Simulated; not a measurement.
# SiHO₂ (doublet): PBE, BLYP, r2SCAN, B97M-V, PBE0, B3LYP, wB97M-V over vertical spin and charge gaps, def2-QZVPP

Aim: run SiHO₂ (doublet) with these functionals over vertical spin and charge gaps, and hold them against the top wave-function level at the same points.

The runs use an electronic-structure code, Gaussian basis; def2-QZVPP, all electrons in the functionals.

The runs, in order: PBE, BLYP, r2SCAN, B97M-V, PBE0, B3LYP, wB97M-V, at charge 0, doublet; charge 0, quartet; charge 1, singlet; charge 1, triplet.

2 further runs of the same task are left out: 2 set aside as unsound or not needed.

### 1 The system

The geometry is a PBE0/def2-TZVP stationary point (not a proven minimum).

4 atoms, charge 0, spin multiplicity 2.

Atoms are counted from 1 here; the program's logs count them from 0.

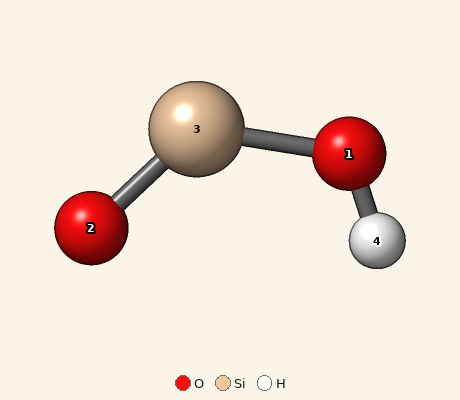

The geometry (oxygen red, silicon light orange, hydrogen white); atoms are numbered from 1 in the order of the file.

No dispersion term is added; B97M-V, wB97M-V hold VV10 nonlocal correlation. B3LYP takes the VWN-RPA correlation.

The geometry shown and the zero of energy belong to the point charge 0, doublet. The yardstick, UCCSD(T), and other wave-function levels (R restricted, U unrestricted, valence and pair active spaces) come from earlier runs.

### 2 PBE, charge 0, doublet

Contents of in.yaml:

```yaml
crystal:
  periodic: [false, false, false]
  atoms:
    - {symbol: O, position_ang: [0.000000, 0.199858, 1.434628]}
    - {symbol: O, position_ang: [0.000000, 0.406627, -1.385152]}
    - {symbol: Si, position_ang: [0.000000, -0.387106, -0.083158]}
    - {symbol: H, position_ang: [0.000000, 1.159459, 1.531796]}
basis:
  gaussian: {orbitals: "def2-QZVPP.json"}
magnetization: {spin_polarized: true, initial_magnetization: 1}
hamiltonian: {xc: {name: PBE}}
output: {orbitals: {seedname: orbitals}}
```

Launch:

```sh
$ dft run in.yaml --threads 1 --pin off --events-out ev --progress --plain --max-ram 2393MiB
```

Standard output, shortened:

```text
Functional definition: PBE
  name "PBE"
  cite "Perdew, Burke & Ernzerhof, Phys. Rev. Lett. 77, 3865 (1996) doi:10.1103/PhysRevLett.77.3865"
  parent pbe
[...]
775 factors; their error is unknown
[...]
mean field -11982.78472153 eV, -440.3592162930 hartree, gradient 2.2e-5 eV, S^2 0.753558; 0 other end points of the search recorded, 0 dependent functions left out
reference -11982.78475834 eV, -440.3592176457 hartree; 16, 15 occupied and 198, 199 virtual orbitals, 775 factors
Total energy: -11982.78475834 eV, -440.3592176457 hartree
```

It took 5 s on 1 thread of Arm Neoverse V2, shared host.

From the report: ⟨S²⟩ of the determinant 0.754 (pure doublet: 0.75).

### 3 PBE, charge 0, quartet

in.yaml: that of step 2 with these lines changed.

```diff
@@ -9,3 +9,3 @@
   gaussian: {orbitals: "def2-QZVPP.json"}
-magnetization: {spin_polarized: true, initial_magnetization: 1}
+magnetization: {spin_polarized: true, initial_magnetization: 3}
 hamiltonian: {xc: {name: PBE}}
```

Same command.

Standard output, shortened:

```text
Functional definition: PBE
  name "PBE"
  cite "Perdew, Burke & Ernzerhof, Phys. Rev. Lett. 77, 3865 (1996) doi:10.1103/PhysRevLett.77.3865"
  parent pbe
[...]
775 factors; their error is unknown
[...]
mean field -11977.64877280 eV, -440.1704736583 hartree, gradient 6.3e-6 eV, S^2 3.753760; 9 other end points of the search recorded, 0 dependent functions left out
reference -11977.64881549 eV, -440.1704752274 hartree; 17, 14 occupied and 197, 200 virtual orbitals, 775 factors
Total energy: -11977.64881549 eV, -440.1704752274 hartree
```

Run time: 35 s. Hardware: 1 thread of Arm Neoverse V2, shared host; peak memory 0.45 GiB.

From the report: ⟨S²⟩ of the determinant 3.754 (pure quartet: 3.75).

From charge 0, doublet: +118.4 kcal/mol.

### 4 PBE, charge 1, singlet

in.yaml: that of step 3 with these lines changed.

```diff
@@ -9,3 +9,4 @@
   gaussian: {orbitals: "def2-QZVPP.json"}
-magnetization: {spin_polarized: true, initial_magnetization: 3}
+total_charge: 1
+magnetization: {spin_polarized: true, initial_magnetization: 0}
 hamiltonian: {xc: {name: PBE}}
```

Same command.

Standard output, shortened:

```text
Functional definition: PBE
  name "PBE"
  cite "Perdew, Burke & Ernzerhof, Phys. Rev. Lett. 77, 3865 (1996) doi:10.1103/PhysRevLett.77.3865"
  parent pbe
[...]
775 factors; their error is unknown
[...]
mean field -11972.68391895 eV, -439.9880186448 hartree, gradient 2.5e-6 eV, S^2 0.000000; 6 other end points of the search recorded, 0 dependent functions left out
reference -11972.68395171 eV, -439.9880198487 hartree; 15, 15 occupied and 199, 199 virtual orbitals, 775 factors
Total energy: -11972.68395171 eV, -439.9880198487 hartree
```

Run time: 23 s. Hardware: 1 thread of Arm Neoverse V2, shared host; peak memory 0.45 GiB.

From the report: ⟨S²⟩ of the determinant 0.000 (pure singlet: 0.00).

From charge 0, doublet: +232.9 kcal/mol.

### 5 PBE, charge 1, triplet

in.yaml: that of step 4 with these lines changed.

```diff
@@ -10,3 +10,3 @@
 total_charge: 1
-magnetization: {spin_polarized: true, initial_magnetization: 0}
+magnetization: {spin_polarized: true, initial_magnetization: 2}
 hamiltonian: {xc: {name: PBE}}
```

Same command.

Standard output, shortened:

```text
Functional definition: PBE
  name "PBE"
  cite "Perdew, Burke & Ernzerhof, Phys. Rev. Lett. 77, 3865 (1996) doi:10.1103/PhysRevLett.77.3865"
  parent pbe
[...]
775 factors; their error is unknown
[...]
mean field -11971.35114128 eV, -439.9390399688 hartree, gradient 6.9e-6 eV, S^2 2.004584; 6 other end points of the search recorded, 0 dependent functions left out
reference -11971.35117465 eV, -439.9390411952 hartree; 16, 14 occupied and 198, 200 virtual orbitals, 775 factors
Total energy: -11971.35117465 eV, -439.9390411952 hartree
```

It took 26 s on 1 thread of Arm Neoverse V2, shared host; peak memory 0.48 GiB.

From the report: ⟨S²⟩ of the determinant 2.005 (pure triplet: 2.00).

From charge 0, doublet: +263.7 kcal/mol.

### 6 BLYP, charge 0, doublet

in.yaml: that of step 5 with these lines changed.

```diff
@@ -9,5 +9,3 @@
   gaussian: {orbitals: "def2-QZVPP.json"}
-total_charge: 1
-magnetization: {spin_polarized: true, initial_magnetization: 2}
-hamiltonian: {xc: {name: PBE}}
-output: {orbitals: {seedname: orbitals}}
+magnetization: {spin_polarized: true, initial_magnetization: 1}
+hamiltonian: {xc: {name: BLYP}}
```

The command is unchanged.

Standard output, shortened:

```text
Functional definition: BLYP
  name "BLYP"
  cite "Becke, Phys. Rev. A 38, 3098 (1988) doi:10.1103/PhysRevA.38.3098"
  cite "Lee, Yang & Parr, Phys. Rev. B 37, 785 (1988) doi:10.1103/PhysRevB.37.785"
[...]
775 factors; their error is unknown
[...]
mean field -11990.75641398 eV, -440.6521705873 hartree, gradient 5.3e-5 eV, S^2 0.752749; 0 other end points of the search recorded, 0 dependent functions left out
reference -11990.75668951 eV, -440.6521807125 hartree; 16, 15 occupied and 198, 199 virtual orbitals, 775 factors
Total energy: -11990.75668951 eV, -440.6521807125 hartree
```

Wall time 6.5 s (1 thread of Arm Neoverse V2, shared host).

From the report: ⟨S²⟩ of the determinant 0.753 (pure doublet: 0.75).

### 7 BLYP, charge 0, quartet

in.yaml: that of step 6 with these lines changed.

```diff
@@ -9,3 +9,3 @@
   gaussian: {orbitals: "def2-QZVPP.json"}
-magnetization: {spin_polarized: true, initial_magnetization: 1}
+magnetization: {spin_polarized: true, initial_magnetization: 3}
 hamiltonian: {xc: {name: BLYP}}
```

Same command.

Standard output, shortened:

```text
Functional definition: BLYP
  name "BLYP"
  cite "Becke, Phys. Rev. A 38, 3098 (1988) doi:10.1103/PhysRevA.38.3098"
  cite "Lee, Yang & Parr, Phys. Rev. B 37, 785 (1988) doi:10.1103/PhysRevB.37.785"
[...]
775 factors; their error is unknown
[...]
mean field -11985.49629105 eV, -440.4588646350 hartree, gradient 7.6e-6 eV, S^2 3.754022; 9 other end points of the search recorded, 0 dependent functions left out
reference -11985.49657378 eV, -440.4588750251 hartree; 17, 14 occupied and 197, 200 virtual orbitals, 775 factors
Total energy: -11985.49657378 eV, -440.4588750251 hartree
```

Wall time 44 s (1 thread of Arm Neoverse V2, shared host); peak memory 0.5 GiB.

From the report: ⟨S²⟩ of the determinant 3.754 (pure quartet: 3.75).

From charge 0, doublet: +121.3 kcal/mol.

### 8 BLYP, charge 1, singlet

in.yaml: that of step 7 with these lines changed.

```diff
@@ -9,3 +9,4 @@
   gaussian: {orbitals: "def2-QZVPP.json"}
-magnetization: {spin_polarized: true, initial_magnetization: 3}
+total_charge: 1
+magnetization: {spin_polarized: true, initial_magnetization: 0}
 hamiltonian: {xc: {name: BLYP}}
```

The command is unchanged.

Standard output, shortened:

```text
Functional definition: BLYP
  name "BLYP"
  cite "Becke, Phys. Rev. A 38, 3098 (1988) doi:10.1103/PhysRevA.38.3098"
  cite "Lee, Yang & Parr, Phys. Rev. B 37, 785 (1988) doi:10.1103/PhysRevB.37.785"
[...]
775 factors; their error is unknown
[...]
mean field -11980.78227079 eV, -440.2856275857 hartree, gradient 5.2e-6 eV, S^2 0.000000; 6 other end points of the search recorded, 0 dependent functions left out
reference -11980.78253464 eV, -440.2856372818 hartree; 15, 15 occupied and 199, 199 virtual orbitals, 775 factors
Total energy: -11980.78253464 eV, -440.2856372818 hartree
```

Run time: 26 s. Hardware: 1 thread of Arm Neoverse V2, shared host; peak memory 0.45 GiB.

From the report: ⟨S²⟩ of the determinant 0.000 (pure singlet: 0.00).

From charge 0, doublet: +230.0 kcal/mol.

### 9 BLYP, charge 1, triplet

in.yaml: that of step 8 with these lines changed.

```diff
@@ -10,3 +10,3 @@
 total_charge: 1
-magnetization: {spin_polarized: true, initial_magnetization: 0}
+magnetization: {spin_polarized: true, initial_magnetization: 2}
 hamiltonian: {xc: {name: BLYP}}
```

The command is unchanged.

Standard output, shortened:

```text
Functional definition: BLYP
  name "BLYP"
  cite "Becke, Phys. Rev. A 38, 3098 (1988) doi:10.1103/PhysRevA.38.3098"
  cite "Lee, Yang & Parr, Phys. Rev. B 37, 785 (1988) doi:10.1103/PhysRevB.37.785"
[...]
775 factors; their error is unknown
[...]
mean field -11979.42109507 eV, -440.2356053007 hartree, gradient 8.4e-6 eV, S^2 2.004416; 6 other end points of the search recorded, 0 dependent functions left out
reference -11979.42135431 eV, -440.2356148276 hartree; 16, 14 occupied and 198, 200 virtual orbitals, 775 factors
Total energy: -11979.42135431 eV, -440.2356148276 hartree
```

Wall time 29 s (1 thread of Arm Neoverse V2, shared host); peak memory 0.48 GiB.

From the report: ⟨S²⟩ of the determinant 2.004 (pure triplet: 2.00).

From charge 0, doublet: +261.4 kcal/mol.

### 10 r2SCAN, charge 0, doublet

in.yaml: that of step 9 with these lines changed.

```diff
@@ -9,4 +9,3 @@
   gaussian: {orbitals: "def2-QZVPP.json"}
-total_charge: 1
-magnetization: {spin_polarized: true, initial_magnetization: 2}
-hamiltonian: {xc: {name: BLYP}}
+magnetization: {spin_polarized: true, initial_magnetization: 1}
+hamiltonian: {xc: {name: r2SCAN}}
```

Same command.

Standard output, shortened:

```text
Functional definition: r2SCAN
  name "r2SCAN"
  cite "Furness, Kaplan, Ning, Perdew & Sun, J. Phys. Chem. Lett. 11, 8208 (2020) doi:10.1021/acs.jpclett.0c02405"
  cite "Furness, Kaplan, Ning, Perdew & Sun, J. Phys. Chem. Lett. 11, 9248 (2020) doi:10.1021/acs.jpclett.0c03077"
  parent r2scan
[...]
775 factors; their error is unknown
[...]
mean field -11988.25318266 eV, -440.5601785328 hartree, gradient 6.5e-5 eV, S^2 0.757455; 0 other end points of the search recorded, 0 dependent functions left out
reference -11988.25319627 eV, -440.5601790331 hartree; 16, 15 occupied and 198, 199 virtual orbitals, 775 factors
Total energy: -11988.25319627 eV, -440.5601790331 hartree
```

Run time: 11 s. Hardware: 1 thread of Arm Neoverse V2, shared host; peak memory 0.28 GiB.

From the report: ⟨S²⟩ of the determinant 0.757 (pure doublet: 0.75).

### 11 r2SCAN, charge 0, quartet

in.yaml: that of step 10 with these lines changed.

```diff
@@ -9,3 +9,3 @@
   gaussian: {orbitals: "def2-QZVPP.json"}
-magnetization: {spin_polarized: true, initial_magnetization: 1}
+magnetization: {spin_polarized: true, initial_magnetization: 3}
 hamiltonian: {xc: {name: r2SCAN}}
```

Launched as before.

Standard output, shortened:

```text
Functional definition: r2SCAN
  name "r2SCAN"
  cite "Furness, Kaplan, Ning, Perdew & Sun, J. Phys. Chem. Lett. 11, 8208 (2020) doi:10.1021/acs.jpclett.0c02405"
  cite "Furness, Kaplan, Ning, Perdew & Sun, J. Phys. Chem. Lett. 11, 9248 (2020) doi:10.1021/acs.jpclett.0c03077"
  parent r2scan
[...]
775 factors; their error is unknown
[...]
mean field -11983.40533881 eV, -440.3820235573 hartree, gradient 7.7e-7 eV, S^2 3.757140; 5 other end points of the search recorded, 0 dependent functions left out
reference -11983.40535545 eV, -440.3820241688 hartree; 17, 14 occupied and 197, 200 virtual orbitals, 775 factors
Total energy: -11983.40535545 eV, -440.3820241688 hartree
```

It took 53 s on 1 thread of Arm Neoverse V2, shared host; peak memory 0.51 GiB.

From the report: ⟨S²⟩ of the determinant 3.757 (pure quartet: 3.75).

From charge 0, doublet: +111.8 kcal/mol.

### 12 r2SCAN, charge 1, singlet

in.yaml: that of step 11 with these lines changed.

```diff
@@ -9,3 +9,4 @@
   gaussian: {orbitals: "def2-QZVPP.json"}
-magnetization: {spin_polarized: true, initial_magnetization: 3}
+total_charge: 1
+magnetization: {spin_polarized: true, initial_magnetization: 0}
 hamiltonian: {xc: {name: r2SCAN}}
```

The command is unchanged.

Standard output, shortened:

```text
Functional definition: r2SCAN
  name "r2SCAN"
  cite "Furness, Kaplan, Ning, Perdew & Sun, J. Phys. Chem. Lett. 11, 8208 (2020) doi:10.1021/acs.jpclett.0c02405"
  cite "Furness, Kaplan, Ning, Perdew & Sun, J. Phys. Chem. Lett. 11, 9248 (2020) doi:10.1021/acs.jpclett.0c03077"
  parent r2scan
[...]
775 factors; their error is unknown
[...]
mean field -11977.97871032 eV, -440.1825986388 hartree, gradient 2.7e-5 eV, S^2 0.291622; 5 other end points of the search recorded, 0 dependent functions left out
reference -11977.97872102 eV, -440.1825990320 hartree; 15, 15 occupied and 199, 199 virtual orbitals, 775 factors
Total energy: -11977.97872102 eV, -440.1825990320 hartree
```

Wall time 38 s (1 thread of Arm Neoverse V2, shared host); peak memory 0.45 GiB.

From the report: ⟨S²⟩ of the determinant 0.292 (pure singlet: 0.00).

From charge 0, doublet: +236.9 kcal/mol.

### 13 r2SCAN, charge 1, triplet

in.yaml: that of step 12 with these lines changed.

```diff
@@ -10,3 +10,3 @@
 total_charge: 1
-magnetization: {spin_polarized: true, initial_magnetization: 0}
+magnetization: {spin_polarized: true, initial_magnetization: 2}
 hamiltonian: {xc: {name: r2SCAN}}
```

The command is unchanged.

Standard output, shortened:

```text
Functional definition: r2SCAN
  name "r2SCAN"
  cite "Furness, Kaplan, Ning, Perdew & Sun, J. Phys. Chem. Lett. 11, 8208 (2020) doi:10.1021/acs.jpclett.0c02405"
  cite "Furness, Kaplan, Ning, Perdew & Sun, J. Phys. Chem. Lett. 11, 9248 (2020) doi:10.1021/acs.jpclett.0c03077"
  parent r2scan
[...]
775 factors; their error is unknown
[...]
mean field -11976.97683970 eV, -440.1457805724 hartree, gradient 2.5e-6 eV, S^2 2.008107; 4 other end points of the search recorded, 0 dependent functions left out
reference -11976.97685079 eV, -440.1457809801 hartree; 16, 14 occupied and 198, 200 virtual orbitals, 775 factors
Total energy: -11976.97685079 eV, -440.1457809801 hartree
```

Wall time 52 s (1 thread of Arm Neoverse V2, shared host); peak memory 0.5 GiB.

From the report: ⟨S²⟩ of the determinant 2.008 (pure triplet: 2.00).

From charge 0, doublet: +260.0 kcal/mol.

### 14 B97M-V, charge 0, doublet

in.yaml: that of step 13 with these lines changed.

```diff
@@ -9,4 +9,3 @@
   gaussian: {orbitals: "def2-QZVPP.json"}
-total_charge: 1
-magnetization: {spin_polarized: true, initial_magnetization: 2}
-hamiltonian: {xc: {name: r2SCAN}}
+magnetization: {spin_polarized: true, initial_magnetization: 1}
+hamiltonian: {xc: {name: B97M-V}}
```

The command is unchanged.

Standard output, shortened:

```text
Functional definition: B97M-V
  name "B97M-V"
  cite "Mardirossian & Head-Gordon, J. Chem. Phys. 142, 074111 (2015) doi:10.1063/1.4907719"
  cite "Becke, J. Chem. Phys. 107, 8554 (1997) doi:10.1063/1.475007"
  cite "Vydrov & Van Voorhis, J. Chem. Phys. 133, 244103 (2010) doi:10.1063/1.3521275"
  # Of w^i u^j: cxij and so on, Table III.
[...]
  gx(w, u) = cx00 + cx01*u + cx02*u^2 + (cx10 + cx11*u)*w
[...]
  gos(w, u) = cos00 + cos01*u + cos03*u^3 + cos10*w + cos32*w^3*u^2
[...]
      + integral(e_c_pw_mod_opposite_spin*gos(b97_w_opposite, b97_u_opposite)) + vv10(b, c)
775 factors; their error is unknown
[...]
mean field -11987.42913580 eV, -440.5298953692 hartree, gradient 7.6e-5 eV, S^2 0.754644; 0 other end points of the search recorded, 0 dependent functions left out
reference -11987.42918909 eV, -440.5298973277 hartree; 16, 15 occupied and 198, 199 virtual orbitals, 775 factors
Total energy: -11987.42918909 eV, -440.5298973277 hartree
```

Wall time 18 s (1 thread of Arm Neoverse V2, shared host); peak memory 0.34 GiB.

From the report: ⟨S²⟩ of the determinant 0.755 (pure doublet: 0.75).

### 15 B97M-V, charge 0, quartet

in.yaml: that of step 14 with these lines changed.

```diff
@@ -9,3 +9,3 @@
   gaussian: {orbitals: "def2-QZVPP.json"}
-magnetization: {spin_polarized: true, initial_magnetization: 1}
+magnetization: {spin_polarized: true, initial_magnetization: 3}
 hamiltonian: {xc: {name: B97M-V}}
```

Same command.

Standard output, shortened:

```text
Functional definition: B97M-V
  name "B97M-V"
  cite "Mardirossian & Head-Gordon, J. Chem. Phys. 142, 074111 (2015) doi:10.1063/1.4907719"
  cite "Becke, J. Chem. Phys. 107, 8554 (1997) doi:10.1063/1.475007"
  cite "Vydrov & Van Voorhis, J. Chem. Phys. 133, 244103 (2010) doi:10.1063/1.3521275"
  # Of w^i u^j: cxij and so on, Table III.
[...]
  gx(w, u) = cx00 + cx01*u + cx02*u^2 + (cx10 + cx11*u)*w
[...]
  gos(w, u) = cos00 + cos01*u + cos03*u^3 + cos10*w + cos32*w^3*u^2
[...]
      + integral(e_c_pw_mod_opposite_spin*gos(b97_w_opposite, b97_u_opposite)) + vv10(b, c)
775 factors; their error is unknown
[...]
mean field -11982.40373970 eV, -440.3452154691 hartree, gradient 4.4e-6 eV, S^2 3.755808; 3 other end points of the search recorded, 0 dependent functions left out
reference -11982.40380030 eV, -440.3452176960 hartree; 17, 14 occupied and 197, 200 virtual orbitals, 775 factors
Total energy: -11982.40380030 eV, -440.3452176960 hartree
```

Wall time 80 s (1 thread of Arm Neoverse V2, shared host); peak memory 0.58 GiB.

From the report: ⟨S²⟩ of the determinant 3.756 (pure quartet: 3.75).

From charge 0, doublet: +115.9 kcal/mol.

### 16 B97M-V, charge 1, singlet

in.yaml: that of step 15 with these lines changed.

```diff
@@ -9,3 +9,4 @@
   gaussian: {orbitals: "def2-QZVPP.json"}
-magnetization: {spin_polarized: true, initial_magnetization: 3}
+total_charge: 1
+magnetization: {spin_polarized: true, initial_magnetization: 0}
 hamiltonian: {xc: {name: B97M-V}}
```

Launched as before.

Standard output, shortened:

```text
Functional definition: B97M-V
  name "B97M-V"
  cite "Mardirossian & Head-Gordon, J. Chem. Phys. 142, 074111 (2015) doi:10.1063/1.4907719"
  cite "Becke, J. Chem. Phys. 107, 8554 (1997) doi:10.1063/1.475007"
  cite "Vydrov & Van Voorhis, J. Chem. Phys. 133, 244103 (2010) doi:10.1063/1.3521275"
  # Of w^i u^j: cxij and so on, Table III.
[...]
  gx(w, u) = cx00 + cx01*u + cx02*u^2 + (cx10 + cx11*u)*w
[...]
  gos(w, u) = cos00 + cos01*u + cos03*u^3 + cos10*w + cos32*w^3*u^2
[...]
      + integral(e_c_pw_mod_opposite_spin*gos(b97_w_opposite, b97_u_opposite)) + vv10(b, c)
775 factors; their error is unknown
[...]
mean field -11977.28790073 eV, -440.1572118544 hartree, gradient 2.9e-5 eV, S^2 0.201377; 4 other end points of the search recorded, 0 dependent functions left out
reference -11977.28794772 eV, -440.1572135812 hartree; 15, 15 occupied and 199, 199 virtual orbitals, 775 factors
Total energy: -11977.28794772 eV, -440.1572135812 hartree
```

It took 58 s on 1 thread of Arm Neoverse V2, shared host; peak memory 0.56 GiB.

From the report: ⟨S²⟩ of the determinant 0.201 (pure singlet: 0.00).

From charge 0, doublet: +233.9 kcal/mol.

### 17 B97M-V, charge 1, triplet

in.yaml: that of step 16 with these lines changed.

```diff
@@ -10,3 +10,3 @@
 total_charge: 1
-magnetization: {spin_polarized: true, initial_magnetization: 0}
+magnetization: {spin_polarized: true, initial_magnetization: 2}
 hamiltonian: {xc: {name: B97M-V}}
```

Same command.

Standard output, shortened:

```text
Functional definition: B97M-V
  name "B97M-V"
  cite "Mardirossian & Head-Gordon, J. Chem. Phys. 142, 074111 (2015) doi:10.1063/1.4907719"
  cite "Becke, J. Chem. Phys. 107, 8554 (1997) doi:10.1063/1.475007"
  cite "Vydrov & Van Voorhis, J. Chem. Phys. 133, 244103 (2010) doi:10.1063/1.3521275"
  # Of w^i u^j: cxij and so on, Table III.
[...]
  gx(w, u) = cx00 + cx01*u + cx02*u^2 + (cx10 + cx11*u)*w
[...]
  gos(w, u) = cos00 + cos01*u + cos03*u^3 + cos10*w + cos32*w^3*u^2
[...]
      + integral(e_c_pw_mod_opposite_spin*gos(b97_w_opposite, b97_u_opposite)) + vv10(b, c)
775 factors; their error is unknown
[...]
mean field -11976.20348161 eV, -440.1173601870 hartree, gradient 5.8e-6 eV, S^2 2.006251; 4 other end points of the search recorded, 0 dependent functions left out
reference -11976.20352980 eV, -440.1173619580 hartree; 16, 14 occupied and 198, 200 virtual orbitals, 775 factors
Total energy: -11976.20352980 eV, -440.1173619580 hartree
```

Wall time 71 s (1 thread of Arm Neoverse V2, shared host); peak memory 0.57 GiB.

From the report: ⟨S²⟩ of the determinant 2.006 (pure triplet: 2.00).

From charge 0, doublet: +258.9 kcal/mol.

### 18 PBE0, charge 0, doublet

in.yaml: that of step 17 with these lines changed.

```diff
@@ -9,4 +9,4 @@
   gaussian: {orbitals: "def2-QZVPP.json"}
-total_charge: 1
-magnetization: {spin_polarized: true, initial_magnetization: 2}
-hamiltonian: {xc: {name: B97M-V}}
+magnetization: {spin_polarized: true, initial_magnetization: 1}
+hamiltonian: {xc: {name: PBE0}}
+output: {orbitals: {seedname: orbitals}}
```

Launched as before.

Standard output, shortened:

```text
Functional definition: PBE0
  name "PBE0"
  cite "Adamo & Barone, J. Chem. Phys. 110, 6158 (1999) doi:10.1063/1.478522"
  cite "Perdew, Burke & Ernzerhof, Phys. Rev. Lett. 77, 3865 (1996) doi:10.1103/PhysRevLett.77.3865"
  parent pbe
[...]
795 factors; their error is unknown
[...]
mean field -11983.09523699 eV, -440.3706275256 hartree, gradient 1.8e-5 eV, S^2 0.755712; 0 other end points of the search recorded, 0 dependent functions left out
reference -11983.09526443 eV, -440.3706285343 hartree; 16, 15 occupied and 198, 199 virtual orbitals, 795 factors
Total energy: -11983.09526443 eV, -440.3706285343 hartree
```

Wall time 7.5 s (1 thread of Arm Neoverse V2, shared host); peak memory 0.41 GiB.

From the report: ⟨S²⟩ of the determinant 0.756 (pure doublet: 0.75).

[end of part 1 of 2]
